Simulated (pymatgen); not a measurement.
# CrNiAs: X-ray and neutron lines compared

CrNiAs, hexagonal, space group P6̄2m (No. 189); a = 6.102 Å and c = 3.654 Å. Both patterns were computed from this one structure by kinematic theory, for Cu Kα radiation (1.5418 Å) and neutrons of 2.41 Å (nuclear scattering alone). The axis Q = 4π sin θ/λ doesn’t depend on the wavelength, so lines of the same planes stand at the same place.

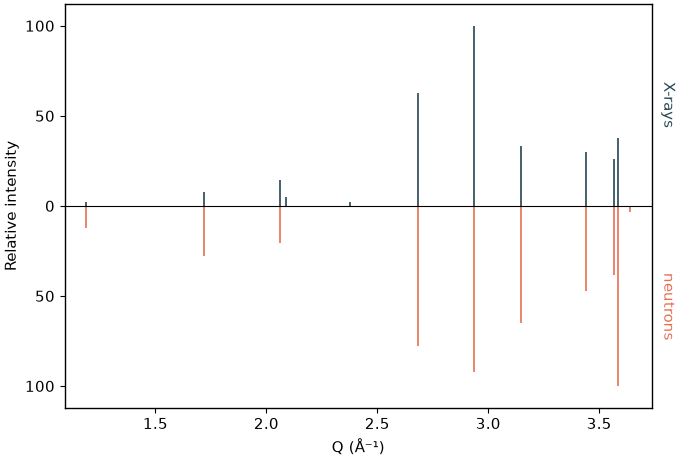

In the range that both cover, (201) (d = 2.141 Å) is the strongest line with X-rays and (211) (d = 1.753 Å) with neutrons. (211) goes from 38 % with X-rays to 100 % with neutrons. X-rays scatter from electrons, so As with 33 of them outweighs Cr with 24, and the atoms' scattering falls off towards high Q. Neutrons scatter from nuclei, without such a fall-off, and with scattering lengths that have nothing to do with the number of electrons: 6.6 fm for As, 10.3 fm for Ni and 3.6 fm for Cr. Both patterns are scaled to their strongest line in the range shown; lines under about 0.5 % are missing.

Wall times of the underlying runs (pymatgen, CrNiAs), all on 1 thread of Arm Neoverse V1, shared host:

| run | wall time |
| --- | --- |
| X-ray powder pattern | 1.3 s |
| neutron powder pattern | 1.3 s |
